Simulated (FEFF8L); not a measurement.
# Fine structure above the As K edge of BaZnAsF

BaZnAsF, tetragonal, space group P4/nmm (No. 129), a = 4.299 Å and c = 9.622 Å. The EXAFS of the As atoms was computed with FEFF from the structure: scattering paths within 5.4 Å, amplitude factor 0.9. Left: the oscillations, weighted by k². Right: the size of their Fourier transform over k from 3 to 14.5 1/Å. Ticks at the foot mark the neighbours' distances.

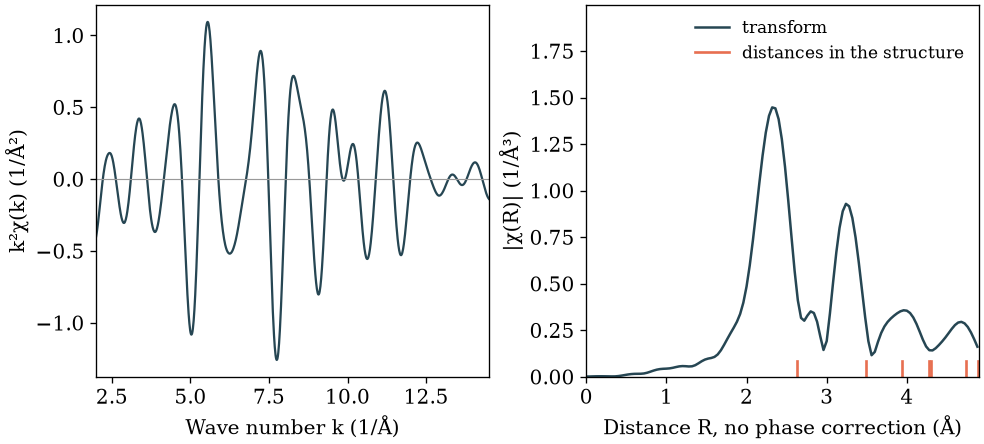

The transform's highest peak stands at 2.34 Å, 0.29 Å short of the nearest shell (four Zn at 2.63 Å): without a phase correction peaks appear at too small a distance. Farther out follow four Ba at 3.49 Å, four F at 3.94 Å and four As at 4.28 Å. The damping is that of 150 K in a Debye model with an assumed Debye temperature of 220 K. As all pairs share one Debye temperature, stiff bonds come out too soft and soft ones too stiff. The cell comes from a calculation, not from diffraction.

Measured cost of this study's runs, whether or not they are used above (FEFF8L, BaZnAsF, core hole full), all on 1 thread of AMD EPYC 7R43 (Zen 3), shared host:

| run | wall time |
| --- | --- |
| EXAFS paths | 25 s |
| EXAFS from stored paths | 0.12 s |

Each time is that of one step. Some steps read the files of earlier runs, which need not all be listed here.
